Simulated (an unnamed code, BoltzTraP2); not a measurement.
**Band extrema and thermoelectric coefficients of SrGaSnH**

How do electrons and holes move in SrGaSnH? Find the band edges, their curvature and the transport coefficients against doping.

Program: the unnamed code. Level of theory: DFT LDA, scalar-relativistic, plane waves, PAW. Results are calculated unless marked as measured.

## Step 1: The structure

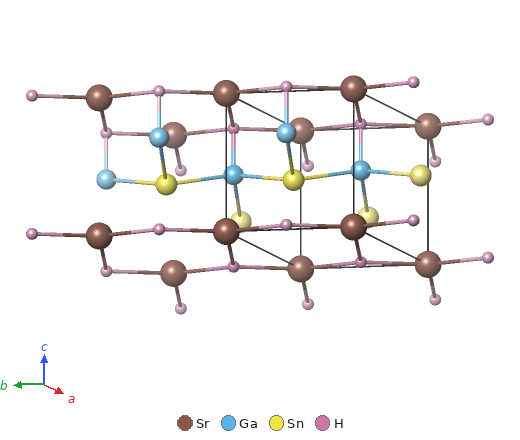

The starting structure, seen from a free direction (strontium brown, gallium blue, tin yellow, hydrogen pink). 1×2×1 cells are drawn. Some periodic images of atoms are drawn too.

## Step 2: A first look on a coarse mesh

A cheap first run: it tells metal from semiconductor and sets the mesh and the occupations of what follows.

Contents of input.yaml:

```yaml
crystal:
  lattice:
    - [4.4829, 0.0, 0.0]
    - [-2.24145, 3.882305, 0.0]
    - [0.0, 0.0, 5.1912]
  atoms:
    - { symbol: Sr, position: [0.0, 0.0, 0.0] }
    - { symbol: Ga, position: [0.666667, 0.333333, 0.6006] }
    - { symbol: Sn, position: [0.333333, 0.666667, 0.4521] }
    - { symbol: H, position: [0.666667, 0.333333, 0.9366] }
kpoints:
  mp_grid: { grid: [6, 6, 4] }
hamiltonian:
  xc: lda
scf:
  occupations: { method: gaussian, width: 0.1 }
output:
  forces: true
  stress: true
  eigenvalues: true
```

Run with:

```
> dft run input.yaml --threads 2 --pin off --max-ram 5120MiB --backend cpu --events-out ev --progress --plain --runs-dir out
```

Numbers of over 12 decimals in the logs are rounded to 6 here.

The log of the run:

```text
Warning: the atoms were moved onto the symmetric positions of the space group found under crystal.symmetry.tolerance 1.0e-5 (fractional; no operation is sought that the atoms, as they stand in a round, miss by more than twice it, and no atom is moved by as much as it), and the run uses the moved positions. Before a round's move an operation carried an atom to 5.60e-6 Å from where it should land, the largest such dist [...]
Engine: dft, x86_64-unknown-linux-gnu
Pseudopotentials: kind: paw
Pseudopotential: Sr, paw, valence charge 10, recommended cutoff 420 eV (normal), Sr.paw
Pseudopotential: Ga, paw, valence charge 13, recommended cutoff 420 eV (normal), Ga.paw
Pseudopotential: Sn, paw, valence charge 14, recommended cutoff 420 eV (normal), Sn.paw
Pseudopotential: H, paw, valence charge 1, recommended cutoff 420 eV (normal), H.paw
Functional definition: SPW92
  exchange = slater_x
  correlation = pw_c
Crystal: 4 atoms, lattice volume = 90.348 Å³
Basis set: ecut = 420 eV, 1811 PW (Γ)
Bands: 23, of which v1, the nominal top of the filled ones, is band 19 counted from 1 (18 counted from 0)
Symmetry: 6 space group operations
Space group: P3m1 (ITA 156), of the structure as read, at distance tolerance 4.5e-5 Å
k-points: 24 of 144 (time reversal used)
Non-local potential: Sr, projectors of the file, l = 0: 3, l = 1: 2, l = 2: 2
Non-local potential: Ga, projectors of the file, l = 0: 2, l = 1: 2, l = 2: 3, l = 3: 1
Non-local potential: Sn, projectors of the file, l = 0: 2, l = 1: 2, l = 2: 2, l = 3: 2
Non-local potential: H, projectors of the file, l = 0: 2, l = 1: 1
PAW form: soft (Blöchl's): semilocal exchange-correlation on the pseudo side does not see the compensation charge
PAW frozen core: Sr, regenerated for the run's functional, and the local potential with it (the file was generated under x = pbe(κ = 0.804, μ = 0.219515), c = pbe(β = 0.066725))
PAW frozen core: Ga, regenerated for the run's functional, and the local potential with it (the file was generated under x = pbe(κ = 0.804, μ = 0.219515), c = pbe(β = 0.066725))
PAW frozen core: Sn, regenerated for the run's functional, and the local potential with it (the file was generated under x = pbe(κ = 0.804, μ = 0.219515), c = pbe(β = 0.066725))
PAW one-centre angular grid: Sr, 110 points (default); XC on 64 Gauss nodes
PAW one-centre angular grid: Ga, 590 points (default); XC on 64 Gauss nodes
PAW one-centre angular grid: Sn, 590 points (default); XC on 64 Gauss nodes
PAW one-centre angular grid: H, 110 points (default); XC on 64 Gauss nodes
Initial density: superposition of atomic densities (neutral atoms: chi_scale 0, normalization atom), corrected by the library's trained network
Initial wavefunctions: pseudopotential atomic-orbital guess
Functional: x = slater, c = lda
SCF iter   1: F=—  HF=-13048.473108 eV  |F-HF|=—  |Δ(HF+E_count)|=         —  Δρ=7.25e-3  dr2=3.27e-2  ethr=1.77e-3  ⟨swp⟩=7.6  Hψ=3068  notcnv=0
preconditioner: auto → Resta (q_TF=auto, 2.362 Å⁻¹)  ε∞=3.0  [insulator: Δε(μ)=0.245 eV  Ē_g=16.519 eV  σ=0.100 eV  W_gap=0.91  n_scr=20 (ndim 8)  ℏωp=23.4 eV  f_vac=0.000  D(μ)=0.05/eV (n_scr^D=0)  ε∞_Penn≈3.0]
SCF iter   2: F=—  HF=-13048.463001 eV  |F-HF|=—  |Δ(HF+E_count)|=   1.01e-2  Δρ=3.27e-3  dr2=6.09e-3  ethr=8.60e-5  ⟨swp⟩=1.9  Hψ=800  notcnv=0
SCF iter   3: F=—  HF=-13048.461464 eV  |F-HF|=—  |Δ(HF+E_count)|=   1.54e-3  Δρ=4.42e-4  dr2=1.65e-4  ethr=1.60e-5  ⟨swp⟩=2.1  Hψ=968  notcnv=0
SCF iter   4: F=—  HF=-13048.461439 eV  |F-HF|=—  |Δ(HF+E_count)|=   2.50e-5  Δρ=1.94e-4  dr2=2.77e-5  ethr=4.35e-7  ⟨swp⟩=2.0  Hψ=985  notcnv=0
SCF iter   5: F=—  HF=-13048.461431 eV  |F-HF|=—  |Δ(HF+E_count)|=   7.98e-6  Δρ=6.26e-5  dr2=2.79e-6  ethr=7.30e-8  ⟨swp⟩=2.0  Hψ=984  notcnv=0
SCF iter   6: F=—  HF=-13048.461429 eV  |F-HF|=—  |Δ(HF+E_count)|=   1.62e-6  Δρ=2.18e-5  dr2=6.19e-7  ethr=7.34e-9  ⟨swp⟩=2.0  Hψ=791  notcnv=0
SCF iter   7: F=-13048.461429 eV  HF=-13048.461429 eV  |F-HF|=2.13e-8  |Δ(HF+E_count)|=   2.70e-7  Δρ=7.16e-6  dr2=6.15e-8  ethr=2.63e-10  ⟨swp⟩=5.0  Hψ=2811  notcnv=0
SCF 1 converged in 7 iterations: F = -13048.461429 eV  dr2 = 6.15e-8
  greatest PAW one-centre occupation: 0.994 electrons in one spin orbital (limit 2), on the Ga atom at site 1 (counted from 0), in its partial waves of l = 2
SCF converged after 7 iterations
Free energy (F): -13048.461429 eV
Harris-Foulkes:  -13048.461429 eV  (|F-HF|=2.13e-8)
Internal energy: -13048.461180 eV  (E = F + TS)
E sigma→0 (E₀):  -13048.461305 eV
Entropy (-TS):   -0.000248 eV (-0.062 meV/atom)
Fermi energy:    8.260003 eV
--- Per-component energies (eV) ---
  E_band       = -272.077090
  E_kinetic    = 562.198246
  E_local      = -3940.179300  (includes V_loc(G=0)·N_el)
  E_nonlocal   = 604.167402
  E_hartree    = 1822.449007
  E_xc         = -627.755328
  E_vxc        = -330.041388  (∫ρ·V_xc dr)
  E_paw        = -8505.212486  (= ΣΔE_a)
  E_vpaw       = -813.125316  (= ΣTr[D̂ρ^β])
  E_aug_tail   = -0.001235  (compensation charges beyond the density's cutoff)
  E_ewald      = -2966.574999
  E_core_change = 2.447514  (= ΣΔE_core)
  E_smearing   = -0.000248  (= −TS)
  E_closure    = -0.000000  (closes the sum)
  Σ components = -13048.461429   (vs F -13048.461429, Δ=0.00e0)
--- Forces (eV/Å), atoms counted from 1 ---
  atom   1  Sr    -0.00000000     0.00000000    -0.04913264
  atom   2  Ga     0.00000000     0.00000000     0.02762109
  atom   3  Sn     0.00000000    -0.00000000     0.08990874
  atom   4  H     -0.00000000    -0.00000000    -0.06839191
  max |Σ_I F_I| component: 5.29e-6 eV/Å
--- Stress (GPa, compression-positive) ---
       -4.112058       0.000000      -0.000000
        0.000000      -4.112058      -0.000000
       -0.000000       0.000000      -3.739471
  P = ⅓ Tr σ = -3.9879 GPa (-39.879 kbar)
--- Band table (eV; the first three rows and the last of 24) ---
  k-point 0: bands = [... 15 lower, 3.2607, 6.1411, 7.5234, 7.5234, 8.7430, 11.0370, 11.0370, 11.3394]
  k-point 1: bands = [... 15 lower, 2.4710, 6.8795, 7.7635, 7.7635, 8.8906, 10.0969, 10.0969, 11.1551]
  k-point 2: bands = [... 15 lower, 1.7914, 7.8351, 8.1266, 8.1266, 8.3704, 9.4796, 9.4796, 10.6214]
  k-point 23: bands = [... 15 lower, 0.9669, 3.9897, 5.1993, 6.5564, 9.5431, 11.5624, 11.5627, 12.2215]
```

Run time: 2.3 s. Hardware: 2 threads of Intel Xeon 6975P-C (Granite Rapids), shared host; peak memory 0.41 GiB; 3.5 s of CPU time.

A gap read on the k-mesh alone can miss the band edges.

This step gave:

- free energy: -13048.4614 eV
- energy at zero smearing: -13048.4613 eV
- pressure: -3.988 GPa
- energy per atom: -3262.1153 eV
- volume per atom: 22.59 Å³
- VBM k: 0, 0, -0.5
- CBM k: 0, 0, -0.5
- gap on the ground-state mesh: 0.2437 eV
- direct gap on the ground-state mesh: 0.2437 eV

Force by atom:

| atom | x (eV/Å) | y (eV/Å) | z (eV/Å) | size |
| --- | --- | --- | --- | --- |
| Sr1 | 0.0000 | 0.0000 | -0.0491 | 0.0491 |
| Ga2 | 0.0000 | 0.0000 | 0.0276 | 0.0276 |
| Sn3 | 0.0000 | 0.0000 | 0.0899 | 0.0899 |
| H4 | 0.0000 | 0.0000 | -0.0684 | 0.0684 |

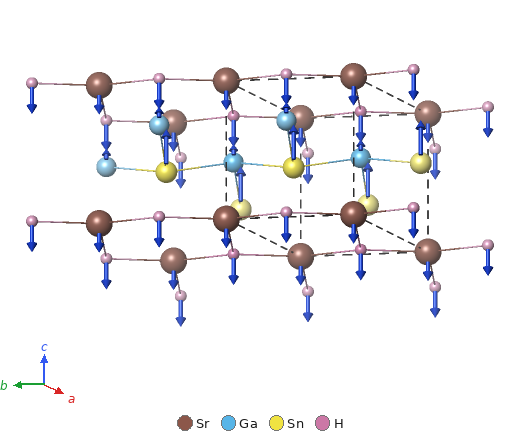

Force as arrows, the longest 0.0899 eV/Å. 1×2×1 cells are drawn. Some periodic images of atoms are drawn too.

The cell starts stretched (-4.0 GPa), and the mesh shows a gap of 0.24 eV.

## Step 3: Relaxing the structure, smearing width 0.01 eV

Gaps and masses hang on the geometry, which is therefore relaxed at this level first.

input.yaml, the sections that differ from step 2:

```yaml
kpoints:
  mp_grid: { grid: [9, 9, 8] }
scf:
  occupations: { method: gaussian, width: 0.01 }
relax:
  adjacent_minimum: "off"
  f_tol: 0.005
  max_steps: 80
  cell: { stress_tol: 0.05 }
# crystal, hamiltonian, output: as in step 2
```

The log of the run:

```text
[...]
Crystal: 4 atoms, lattice volume = 90.348 Å³
Basis set: ecut = 420 eV, 1811 PW (Γ)
Bands: 23, of which v1, the nominal top of the filled ones, is band 19 counted from 1 (18 counted from 0)
Symmetry: 6 space group operations
[...]
k-points: 81 of 648 (time reversal used)
[...]
SCF iter   1: F=—  HF=-13048.488670 eV  |F-HF|=—  |Δ(HF+E_count)|=         —  Δρ=7.34e-3  dr2=3.38e-2  ethr=1.77e-3  ⟨swp⟩=8.3  Hψ=10882  notcnv=0
[...]
SCF iter   7: F=-13048.476812 eV  HF=-13048.476812 eV  |F-HF|=1.16e-8  |Δ(HF+E_count)|=   2.22e-7  Δρ=7.54e-6  dr2=6.39e-8  ethr=2.63e-10  ⟨swp⟩=3.9  Hψ=8411  notcnv=0
SCF 1 converged in 7 iterations: F = -13048.476812 eV  dr2 = 6.39e-8
[...]
relax step   1: F+E_penalty+E_count = -13048.47681154 eV  Δ(F+E_penalty+E_count) = +0.000e0 eV  max|allowed force component| = 9.453e-2 eV/Å  Δτ_max = 0.0000 Å  P = -3.951 GPa  Ω = 90.348 Å³  (7 SCF iters, dr2 threshold 1.00e-7 eV, accepted)
Crystal: 4 atoms, lattice volume = 79.707 Å³
Basis set: ecut = 420 eV, 1523 PW (Γ)
[...]
iter 1 solved again at ethr=1.81e-4 eV; its pass at ethr=3.10e-3 eV (dr2=6.87e-2 eV) is discarded
[...]
SCF iter   6: F=-13048.559887 eV  HF=-13048.559887 eV  |F-HF|=2.11e-8  |Δ(HF+E_count)|=   8.37e-7  Δρ=1.95e-5  dr2=3.26e-7  ethr=1.05e-9  ⟨swp⟩=6.1  Hψ=11229  notcnv=0
SCF 2 converged in 6 iterations: F = -13048.559887 eV  dr2 = 3.26e-7
relax step   2: F+E_penalty+E_count = -13048.55988687 eV  Δ(F+E_penalty+E_count) = -8.308e-2 eV  max|allowed force component| = 3.551e-1 eV/Å  Δτ_max = 0.0733 Å  P = +1.502 GPa  Ω = 79.707 Å³  energy of the carried Pulay correction = +2.182e-3 eV  (6 SCF iters, dr2 threshold 4.00e-7 eV, accepted)
Crystal: 4 atoms, lattice volume = 81.460 Å³
Basis set: ecut = 420 eV, 1583 PW (Γ)
[...]
SCF iter   7: F=-13048.556092 eV  HF=-13048.556092 eV  |F-HF|=1.62e-8  |Δ(HF+E_count)|=   3.70e-9  Δρ=7.19e-6  dr2=3.91e-8  ethr=1.05e-9  ⟨swp⟩=7.0  Hψ=9526  notcnv=0
SCF 3 converged in 7 iterations: F = -13048.556092 eV  dr2 = 3.91e-8
relax step   3: F+E_penalty+E_count = -13048.55609176 eV  Δ(F+E_penalty+E_count) = +3.795e-3 eV  max|allowed force component| = 4.816e-1 eV/Å  Δτ_max = 0.1573 Å  P = +0.608 GPa  Ω = 81.460 Å³  energy of the carried Pulay correction = +1.804e-3 eV  (7 SCF iters, dr2 threshold 4.00e-7 eV, rejected (line search))
[...]
relax step   4: F+E_penalty+E_count = -13048.58769585 eV  Δ(F+E_penalty+E_count) = -2.781e-2 eV  max|allowed force component| = 6.576e-2 eV/Å  Δτ_max = 0.0596 Å  P = -0.327 GPa  Ω = 82.262 Å³  energy of the carried Pulay correction = +1.633e-3 eV  (10 SCF iters, accepted)
[...]
relax step   5: F+E_penalty+E_count = -13048.58842076 eV  Δ(F+E_penalty+E_count) = -7.249e-4 eV  max|allowed force component| = 5.050e-2 eV/Å  Δτ_max = 0.0012 Å  P = -0.089 GPa  Ω = 81.875 Å³  energy of the carried Pulay correction = +1.715e-3 eV  (4 SCF iters, dr2 threshold 4.00e-7 eV, accepted)
[...]
relax step   6: F+E_penalty+E_count = -13048.58889936 eV  Δ(F+E_penalty+E_count) = -4.786e-4 eV  max|allowed force component| = 3.335e-2 eV/Å  Δτ_max = 0.0034 Å  P = +0.038 GPa  Ω = 81.648 Å³  energy of the carried Pulay correction = +1.764e-3 eV  (5 SCF iters, dr2 threshold 1.59e-7 eV, accepted)
[...]
relax step   7: F+E_penalty+E_count = -13048.58918107 eV  Δ(F+E_penalty+E_count) = -2.817e-4 eV  max|allowed force component| = 1.334e-2 eV/Å  Δτ_max = 0.0045 Å  P = +0.053 GPa  Ω = 81.618 Å³  energy of the carried Pulay correction = +1.770e-3 eV  (5 SCF iters, dr2 threshold 6.95e-8 eV, accepted)
[...]
relax step   8: F+E_penalty+E_count = -13048.58921422 eV  Δ(F+E_penalty+E_count) = -3.315e-5 eV  max|allowed force component| = 3.819e-3 eV/Å  Δτ_max = 0.0028 Å  P = +0.013 GPa  Ω = 81.702 Å³  energy of the carried Pulay correction = +1.752e-3 eV  (5 SCF iters, dr2 threshold 1.11e-8 eV, accepted)
[...]
SCF iter   6: F=-13048.587746 eV  HF=-13048.587746 eV  |F-HF|=1.27e-11  |Δ(HF+E_count)|=  3.15e-10  Δρ=1.90e-7  dr2=1.31e-11  ethr=1.00e-12  ⟨swp⟩=5.1  Hψ=7647  notcnv=0
SCF 9 converged in 6 iterations: F = -13048.587746 eV  dr2 = 1.31e-11
relax step   9: F+E_penalty+E_count = -13048.58774568 eV  Δ(F+E_penalty+E_count) = +1.469e-3 eV  max|allowed force component| = 3.340e-3 eV/Å  Δτ_max = 0.0000 Å  P = +0.004 GPa  Ω = 81.702 Å³  stress off target by 9.26e-3 GPa  SCF on the basis re-selected at this cell (its energy is not comparable with the rows above)  (6 SCF iters)
basis re-selected at this cell: Δ(F+E_penalty+E_count) = +1.469e-3 eV, ΔP = -0.009 GPa vs the last step (what re-selecting the basis moved, of the pressure what is left beyond the Pulay correction that the steps carried, after the strain that the cell walked since its last selection, with what the two solves' SCF thresholds leave and, on support functions, any second-order correction that the steps lacked; it is no m [...]
SCF converged after 6 iterations
Free energy (F): -13048.587746 eV
[...]
Internal energy: -13048.587746 eV  (E = F + TS)
E sigma→0 (E₀):  -13048.587746 eV
Fermi energy:    9.467771 eV
[...]
--- Forces (eV/Å), atoms counted from 1 ---
  atom   1  Sr     0.00000000    -0.00000000     0.00077137
  atom   2  Ga     0.00000000    -0.00000000    -0.00333970
  atom   3  Sn     0.00000000     0.00000000     0.00059426
  atom   4  H      0.00000000     0.00000000     0.00197422
  max |Σ_I F_I| component: 1.59e-7 eV/Å
--- Stress (GPa, compression-positive) ---
        0.000643      -0.000000      -0.000000
       -0.000000       0.000643       0.000000
       -0.000000       0.000000       0.009262
  P = ⅓ Tr σ = 0.0035 GPa (0.035 kbar)
--- Band table (eV; the first three rows and the last of 81) ---
  k-point 0: bands = [... 15 lower, 4.4357, 7.3613, 8.4867, 8.4867, 10.0262, 12.3116, 12.3116, 12.6741]
  k-point 1: bands = [... 15 lower, 4.1258, 7.6155, 8.5620, 8.5620, 10.1416, 11.8442, 11.8442, 12.7461]
  k-point 2: bands = [... 15 lower, 3.4843, 8.1464, 8.7742, 8.7742, 10.3410, 11.2407, 11.2407, 12.4705]
  k-point 80: bands = [... 15 lower, 1.8987, 4.8459, 6.1507, 7.5912, 10.9596, 13.0502, 13.0659, 13.6512]
--- Relaxed structure (8 steps of the walk, 7 accepted, 1 SCFs on fresh bases) ---
  F+E_penalty+E_count = -13048.58774568 eV   max|allowed force component| = 3.340e-3 eV/Å   (the final SCF, on the basis selected at the relaxed cell)
  cell:  # Å, volume = 81.7025 Å³
    - [4.372956, 0, -4.2624457728419484e-17]
    - [-2.186478, 3.787091, 2.1312228864209736e-17]
    - [-4.935914096096013e-17, 0, 4.933491]
  atoms:
    - { symbol: Sr, position: [6.445085319717896e-17, -2.775557561562892e-17, -0.00210267] }
    - { symbol: Ga, position: [0.666667, 0.333333, 0.597601] }
    - { symbol: Sn, position: [0.333333, 0.666667, 0.448308] }
    - { symbol: H, position: [0.666667, 0.333333, 0.945494] }
```

Wall time 40 s (2 threads); peak memory 0.54 GiB.

The steps of the relaxation:

| step | energy less that of the first step (eV) | largest force component (eV/Å) | pressure (GPa) | volume (Å³) |
| --- | --- | --- | --- | --- |
| 1 | 0.0000 | 0.0945 | -3.95 | 90.35 |
| 2 | -0.0831 | 0.3551 | 1.50 | 79.71 |
| 3 | -0.0793 | 0.4816 | 0.61 | 81.46 |
| 4 | -0.1109 | 0.0658 | -0.33 | 82.26 |
| 5 | -0.1116 | 0.0505 | -0.09 | 81.87 |
| 6 | -0.1121 | 0.0333 | 0.04 | 81.65 |
| 7 | -0.1124 | 0.0133 | 0.05 | 81.62 |
| 8 | -0.1124 | 0.0038 | 0.01 | 81.70 |
| 9* | -0.1109 | 0.0033 | 0.00 | 81.70 |

Relaxation steps marked * repeat the geometry before them on a plane-wave basis chosen anew for their cell, so energy and pressure can jump there. Relaxation step 3 was tried and not accepted.

The run keeps the 6 symmetry operations that it works with, so distortions that break them were not tested.

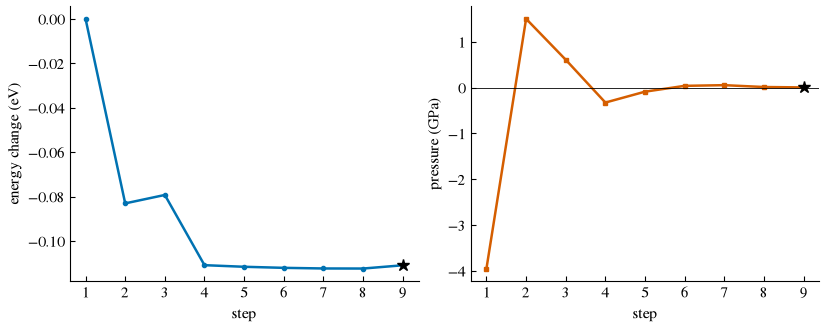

Energy and pressure along the relaxation. Stars mark steps on a basis chosen anew.

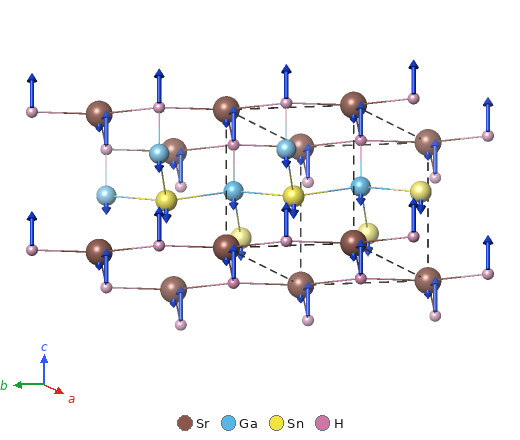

Displacements in the relaxation, exaggerated, measured against the changing cell; the longest in the cell stands for 0.04 Å. 1×2×1 cells are drawn. Some periodic images of atoms are drawn too.

| conventional cell, symmetrised | before | after | change |
| --- | --- | --- | --- |
| a (Å) | 4.483 | 4.373 | -2.5 % |
| b (Å) | 4.483 | 4.373 | -2.5 % |
| c (Å) | 5.191 | 4.933 | -5.0 % |
| volume (Å³/atom) | 22.59 | 20.43 | -9.6 % |

The atoms that moved most (Å, as changes of fractional coordinates times the final cell):

| atom | dx | dy | dz | length |
| --- | --- | --- | --- | --- |
| H4 | 0.000 | 0.000 | 0.044 | 0.044 |
| Sn3 | 0.000 | 0.000 | -0.019 | 0.019 |
| Ga2 | 0.000 | 0.000 | -0.015 | 0.015 |
| Sr1 | 0.000 | 0.000 | -0.010 | 0.010 |

The relaxed structure:

```xyz
4
Lattice="4.3730 0.0000 0.0000 -2.1865 3.7871 0.0000 0.0000 0.0000 4.9335" Properties=species:S:1:pos:R:3 pbc="T T T"
Sr    0.0000    0.0000   -0.0104
Ga    2.1865    1.2624    2.9483
Sn    0.0000    2.5247    2.2117
H     2.1865    1.2624    4.6646
```

Numbers from this step:

* free energy: -13048.5877 eV
* pressure: 0.003516 GPa
* energy per atom: -3262.1469 eV
* volume per atom: 20.43 Å³
* CBM k: 0, 0.4444, -0.125
* gap on the ground-state mesh: 0.4764 eV
* direct gap on the ground-state mesh: 0.6854 eV

The relaxation ends with a largest force component of 0.0033 eV/Å and a pressure of 0.00 GPa.

## Step 4: Relaxing the structure, smearing width 0.02 eV

This relaxation starts from the cell in which the run before ended, with a plane-wave basis chosen for that cell.

input.yaml, the sections that differ from step 3:

```yaml
crystal:
  lattice:
    - [4.3729560412, 0.0, 0.0]
    - [-2.1864780206, 3.7870910213, 0.0]
    - [0.0, 0.0, 4.9334907929]
  atoms:
    - { symbol: Sr, position: [0.0, 0.0, -0.0021026737] }
    - { symbol: Ga, position: [0.6666666667, 0.3333333333, 0.5976009285] }
    - { symbol: Sn, position: [0.3333333333, 0.6666666667, 0.44830821] }
    - { symbol: H, position: [0.6666666667, 0.3333333333, 0.9454935352] }
scf:
  occupations: { method: gaussian, width: 0.02 }
output:
  forces: true
  stress: true
  eigenvalues: true
  write_density: true
  write_potential: true
  elf: true
  volumetric_format: npy
# kpoints, hamiltonian, relax: as in step 3
```

The log of the run:

```text
[...]
Crystal: 4 atoms, lattice volume = 81.702 Å³
Basis set: ecut = 420 eV, 1583 PW (Γ)
Bands: 23, of which v1, the nominal top of the filled ones, is band 19 counted from 1 (18 counted from 0)
Symmetry: 6 space group operations
[...]
k-points: 81 of 648 (time reversal used)
[...]
--- Relaxed structure (1 steps of the walk, 1 accepted, 1 SCFs on fresh bases) ---
[...]
cell:  # Å, volume = 81.7025 Å³
    - [4.372956, 0.0, 0.0]
    - [-2.186478, 3.787091, 0.0]
    - [0.0, 0.0, 4.9334907929]
  atoms:
[...]
- { symbol: Ga, position: [0.666667, 0.333333, 0.5976009285] }
    - { symbol: Sn, position: [0.333333, 0.666667, 0.44830821] }
    - { symbol: H, position: [0.666667, 0.333333, 0.9454935352] }
[key lines of the parts left out:]
SCF converged after 6 iterations
Free energy (F): -13048.587746 eV
Fermi energy:    9.467391 eV
P = ⅓ Tr σ = 0.0035 GPa (0.035 kbar)
```

Run time: 9.5 s. Hardware: 2 threads; peak memory 0.5 GiB.

Little changed from the start: no atom moved by 0.005 Å and no cell edge by 0.1 %.

[end of part 1 of 3]

[Launcher and loader lines and one remark on files are left out of these logs.]

[Logs are printed without paths, hosts, clocks, repeated set-up lines and the standing remarks that a program may print on its own settings, such as how far it seeks lower states.]

[Hosts, paths, dates, database ids (printed as entryN), source tags and the programs' standing remarks are cut or masked in the printed files.]
